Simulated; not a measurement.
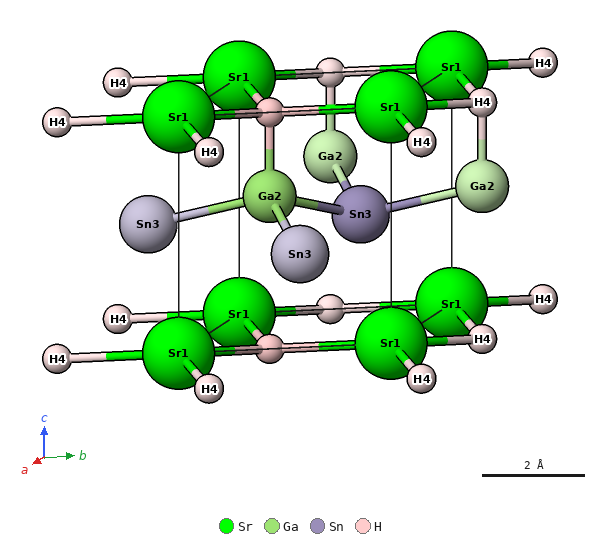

Fig. 1: The structure (ball-and-stick view of the cell of the calculation, seen slightly off an axis; neighbours outside the cell are drawn fainter; atoms are numbered from 1 in the order of the input). An atom can appear more than once, as a periodic image.

SrGaSnH: single-point calculation

The run: single-point calculation of SrGaSnH (4 atoms in the cell). Method and program: DFT, r2SCAN, PAW with the program's default frozen-core files, scalar-relativistic; levels at fixed fractional wave vectors of a strained or displaced cell, no spin polarisation.

The structure derives from an entry of the Crystallography Open Database. It belongs to a series of runs on one base structure; here: under 7 GPa. Figures and captions count atoms from 1; the log counts them from 0 in places.

Log
```
Engine: dft, x86_64-unknown-linux-gnu
Pseudopotentials: kind: paw
Pseudopotential: Sr, paw, valence charge 10, recommended cutoff 500 eV (meta_gga), Sr.paw
Pseudopotential: Ga, paw, valence charge 13, recommended cutoff 500 eV (meta_gga), Ga.paw
Pseudopotential: Sn, paw, valence charge 14, recommended cutoff 500 eV (meta_gga), Sn.paw
Pseudopotential: H, paw, valence charge 1, recommended cutoff 500 eV (meta_gga), H.paw
Functional definition: r2SCAN
  parameter k0 = 0.174
  parameter k1 = 0.065
  parameter a1 = 4.9479
  exchange = r2scan_x(k0 = k0, k1 = k1, a1 = a1)
  correlation = r2scan_c
Crystal: 4 atoms, lattice volume = 77.577 Å³
Basis set: ecut = 500 eV, 1967 PW (Γ), exchange–correlation on 128×128×144 points (64 copies of the dense FFT grid, shifted against one another)
Bands: 23, of which v1, the nominal top of the filled ones, is band 19 counted from 1 (18 counted from 0)
Symmetry: 6 space group operations
Space group: P3m1 (ITA 156), of the structure as read, at distance tolerance 4.3e-5 Å
k-points: 24 of 144 (time reversal used)
Non-local potential: Sr, projectors of the file, l = 0: 3, l = 1: 2, l = 2: 2
Non-local potential: Ga, projectors of the file, l = 0: 2, l = 1: 2, l = 2: 3, l = 3: 1
Non-local potential: Sn, projectors of the file, l = 0: 2, l = 1: 2, l = 2: 2, l = 3: 2
Non-local potential: H, projectors of the file, l = 0: 2, l = 1: 1
PAW form: soft (Blöchl's): semilocal exchange-correlation on the pseudo side does not see the compensation charge
PAW frozen core: Sr, regenerated for the run's functional (the file was generated under x = pbe(κ = 0.804, μ = 0.2195149727645171), c = pbe(β = 0.06672455060314922))
PAW frozen core: Ga, regenerated for the run's functional (the file was generated under x = pbe(κ = 0.804, μ = 0.2195149727645171), c = pbe(β = 0.06672455060314922))
PAW frozen core: Sn, regenerated for the run's functional (the file was generated under x = pbe(κ = 0.804, μ = 0.2195149727645171), c = pbe(β = 0.06672455060314922))
PAW one-centre angular grid: Sr, 302 points (default); XC on 160 Gauss nodes
PAW one-centre angular grid: Ga, 590 points (default); XC on 160 Gauss nodes
PAW one-centre angular grid: Sn, 590 points (default); XC on 249 of its mesh's 2787 points in the sphere
PAW one-centre angular grid: H, 302 points (default); XC on 160 Gauss nodes
Initial density: superposition of atomic densities (neutral atoms: chi_scale 0, normalization atom), corrected by the library's trained network
Initial wavefunctions: pseudopotential atomic-orbital guess
Functional: x = r2scan, c = r2scan; τ floored in thin density (d = 2e-4 eV/Å³)
SCF iter   1: F=—  HF=-13401.906553 eV  |F-HF|=—  |Δ(HF+E_count)|=         —  Δρ=6.52e-3  dr2=3.38e-2  dr2_τ=1.57e-2  ethr=1.77e-3  ⟨swp⟩=5.3  Hψ=2465  notcnv=0  defer=31
preconditioner: auto → Resta (q_TF=auto, 2.422 Å⁻¹)  ε∞=3.0  [insulator: Δε(μ)=0.766 eV  Ē_g=17.973 eV  n_scr=20 (ndim 8)  ℏωp=25.3 eV  f_vac=0.000  ε∞_Penn≈3.0]
SCF iter   2: F=—  HF=-13401.981970 eV  |F-HF|=—  |Δ(HF+E_count)|=   7.54e-2  Δρ=2.69e-3  dr2=7.39e-3  dr2_τ=2.60e-4  ethr=8.89e-5  ⟨swp⟩=3.1  Hψ=1164  notcnv=0  defer=44
SCF iter   3: F=—  HF=-13401.981160 eV  |F-HF|=—  |Δ(HF+E_count)|=   8.09e-4  Δρ=1.74e-3  dr2=2.51e-3  dr2_τ=9.44e-5  ethr=1.94e-5  ⟨swp⟩=3.0  Hψ=884  notcnv=0  defer=45
SCF iter   4: F=—  HF=-13401.981126 eV  |F-HF|=—  |Δ(HF+E_count)|=   3.44e-5  Δρ=3.20e-4  dr2=5.13e-5  dr2_τ=4.52e-6  ethr=6.61e-6  ⟨swp⟩=3.5  Hψ=1034  notcnv=0  defer=45
SCF iter   5: F=—  HF=-13401.981146 eV  |F-HF|=—  |Δ(HF+E_count)|=   2.05e-5  Δρ=1.08e-4  dr2=7.41e-6  dr2_τ=4.18e-7  ethr=1.35e-7  ⟨swp⟩=2.0  Hψ=990  notcnv=0  defer=44
SCF iter   6: F=—  HF=-13401.981145 eV  |F-HF|=—  |Δ(HF+E_count)|=   1.68e-6  Δρ=2.31e-5  dr2=4.05e-7  dr2_τ=1.06e-8  ethr=1.95e-8  ⟨swp⟩=2.0  Hψ=949  notcnv=0  defer=40
SCF iter   7: F=—  HF=-13401.981157 eV  |F-HF|=—  |Δ(HF+E_count)|=   1.27e-5  Δρ=4.02e-6  dr2=1.57e-8  dr2_τ=5.73e-10  ethr=1.07e-9  ⟨swp⟩=2.0  Hψ=864  notcnv=0  defer=19
SCF iter   8: F=—  HF=-13401.981157 eV  |F-HF|=—  |Δ(HF+E_count)|=   1.14e-8  Δρ=1.22e-6  dr2=1.25e-9  dr2_τ=2.91e-11  ethr=4.12e-11  ⟨swp⟩=2.0  Hψ=989  notcnv=0  defer=19
SCF iter   9: F=-13401.981157 eV  HF=-13401.981157 eV  |F-HF|=1.27e-11  |Δ(HF+E_count)|=  8.62e-10  Δρ=2.02e-7  dr2=2.27e-11  dr2_τ=2.73e-12  ethr=1.00e-12  ⟨swp⟩=7.8  Hψ=3714  notcnv=0
SCF 1 converged in 9 iterations: F = -13401.981157 eV  dr2 = 2.27e-11
  greatest PAW one-centre occupation: 0.993 electrons in one spin orbital (limit 2), on the Ga atom at site 1 (counted from 0), in its partial waves of l = 2
```

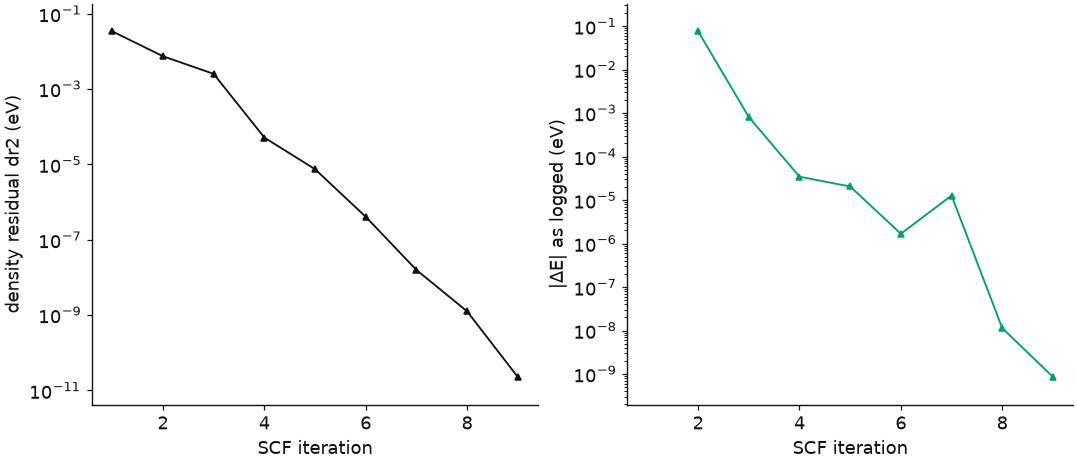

Fig. 2: Convergence of the self-consistent field: density residual dr2 and size of the energy change against the SCF iteration. The residual falls at every step.

```
NSCF: frozen V_eff on 9 k-points
SCF converged after 9 iterations
Free energy (F): -13401.981157 eV
Harris-Foulkes:  -13401.981157 eV  (|F-HF|=1.27e-11)
Internal energy: -13401.981157 eV  (E = F + TS)
E sigma→0 (E₀):  -13401.981157 eV
Fermi energy:    10.000925 eV
--- Per-component energies (eV) ---
  E_band       = -218.411032
  E_kinetic    = 567.816785
  E_local      = -3648.542042  (includes V_loc(G=0)·N_el)
  E_nonlocal   = 594.986725
  E_hartree    = 1718.353137
  E_xc         = -612.671824
  E_vxc        = -358.640794  (∫ρ·V_xc dr)
  E_paw        = -8879.091723  (= ΣΔE_a)
  E_vpaw       = -830.594942  (= ΣTr[D̂ρ^β])
  E_aug_tail   = -0.000473  (compensation charges beyond the density's cutoff)
  E_vtau       = 19.857339  (kinetic-family band-sum trace: ∫τ·v_τ [+ j·A + Jᵃ·Aᵃ] dr)
  E_ewald      = -3142.767956
  E_core_change = -0.063787  (= ΣΔE_core)
  E_smearing   = -0.000000  (= −TS)
  E_closure    = 0.000000  (closes the sum)
  Σ components = -13401.981157   (vs F -13401.981157, Δ=0.00e0)
--- Forces (eV/Å), atoms counted from 1 ---
  atom   1  Sr     0.00000000     0.00000000    -0.00009352
  atom   2  Ga     0.00000000     0.00000000    -0.00032815
  atom   3  Sn     0.00000000    -0.00000000     0.00015077
  atom   4  H      0.00000000    -0.00000000     0.00027146
  max |Σ_I F_I| component: 5.63e-7 eV/Å
--- Stress (GPa, compression-positive) ---
        6.991800      -0.000000       0.000000
       -0.000000       6.991800       0.000000
        0.000000       0.000000       6.985591
  P = ⅓ Tr σ = 6.9897 GPa (69.897 kbar)
--- Band table (eV; the first three rows and the last of 24) ---
  k-point 0: bands = ["-26.6424", "-11.6645", "-11.6645", "-11.5508", "-11.5508", "-11.5368", "-8.1910", "-8.0086", "-8.0086", "-5.5990", "-5.5191", "-5.5191", "-5.4754", "-5.4754", "-0.8186", "5.0872", "8.3478", "9.2000", "9.2000", "11.1614", "13.4008", "13.4008", "14.1924"]
  k-point 1: bands = ["-26.6416", "-11.6640", "-11.6640", "-11.5524", "-11.5524", "-11.5345", "-8.2383", "-8.0049", "-8.0049", "-5.5936", "-5.5213", "-5.5213", "-5.4747", "-5.4747", "-0.4621", "4.0374", "9.1003", "9.5161", "9.5161", "11.6707", "12.2662", "12.2662", "13.8120"]
  k-point 2: bands = ["-26.6408", "-11.6634", "-11.6634", "-11.5540", "-11.5540", "-11.5321", "-8.2844", "-8.0012", "-8.0012", "-5.5881", "-5.5235", "-5.5235", "-5.4742", "-5.4742", "0.0120", "3.0859", "9.9132", "10.0009", "10.0009", "11.4414", "11.5404", "11.5404", "12.9781"]
  k-point 23: bands = ["-26.6294", "-11.6612", "-11.6590", "-11.5616", "-11.5519", "-11.5200", "-8.1990", "-8.1499", "-8.1324", "-5.5581", "-5.5414", "-5.5010", "-5.4735", "-5.4713", "2.3255", "2.3951", "5.2599", "6.7372", "8.3042", "12.5366", "14.5318", "14.5957", "15.2151"]
```

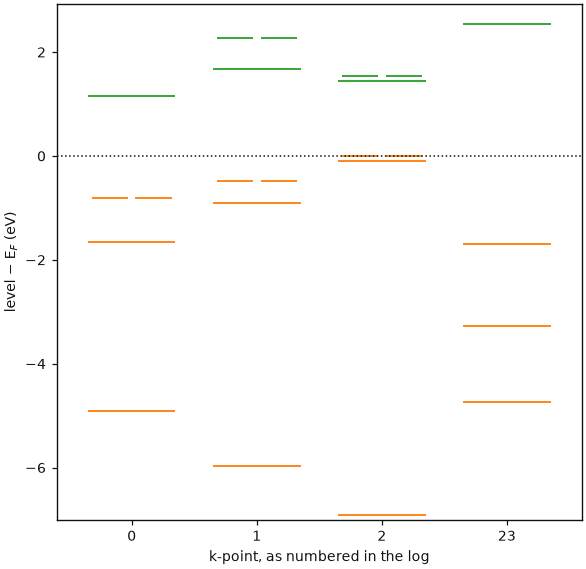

Fig. 3: Kohn–Sham levels near the Fermi level (dotted) at the few k-points that the log prints; levels within 0.02 eV of each other stand side by side. Among these points the highest filled and lowest empty levels are 1.16 eV apart; the gap on the full mesh, 0.75 eV, has an edge at a point that isn't printed.

This output came from the following input.

Input
```yaml
crystal:
  lattice:
    - [4.3340384506, 0.0, 0.0]
    - [-2.1670192253, 3.7533873992, 0.0]
    - [0.0, 0.0, 4.76887670962]
  atoms:
    - { symbol: Sr, position: [0.0, 0.0, -0.00034037132] }
    - { symbol: Ga, position: [0.666666666667, 0.333333333333, 0.594346866121] }
    - { symbol: Sn, position: [0.333333333333, 0.666666666667, 0.447050971558] }
    - { symbol: H, position: [0.666666666667, 0.333333333333, 0.948242533641] }
kpoints:
  mp_grid: { grid: [6, 6, 4] }
scf:
  occupations: { method: fixed }
  convergence: { dr2_threshold: 1.0e-10 }
hamiltonian:
  xc: r2scan
  pseudopotentials: { kind: paw }
output:
  forces: true
  stress: true
  eigenstates:
    kpoints:
      - [0.0, 0.0, 0.0]
      - [0.5, -0.5, 0.0]
      - [0.0, 0.5, 0.0]
      - [0.5, 0.0, 0.0]
      - [-0.666666667, 0.333333333, 0.0]
      - [0.0, 0.0, 0.5]
      - [-0.5, 0.0, -0.5]
      - [-0.5, 0.5, 0.5]
      - [0.0, -0.5, 0.5]
  eigenvalues: true
```

Run as:
```bash
dft run input.yaml --threads 1 --pin off --max-ram 3072MiB --backend cpu --events-out ev --progress --plain --runs-dir out
```

Key numbers

| quantity | value |
| --- | --- |
| outcome | converged |
| space group (tolerance 0.01 Å) | P3m1 (156) |
| electrons treated | 38 |
| free energy | −13401.9812 eV |
| Fermi energy | 10.001 eV |
| gap on the k-point mesh | 0.75 eV |
| pressure | 6.99 GPa |
| largest force (length of the vector) | under 0.001 eV/Å |
| hardware | 1 thread of Intel Xeon @ 2.90GHz (Ice Lake), 64 GiB of memory available, shared host |
| wall time | 21 s |
| peak memory | 0.53 GiB |

Remarks

The cell is under a pressure of 7.0 GPa at this level, so it is not at its equilibrium volume.
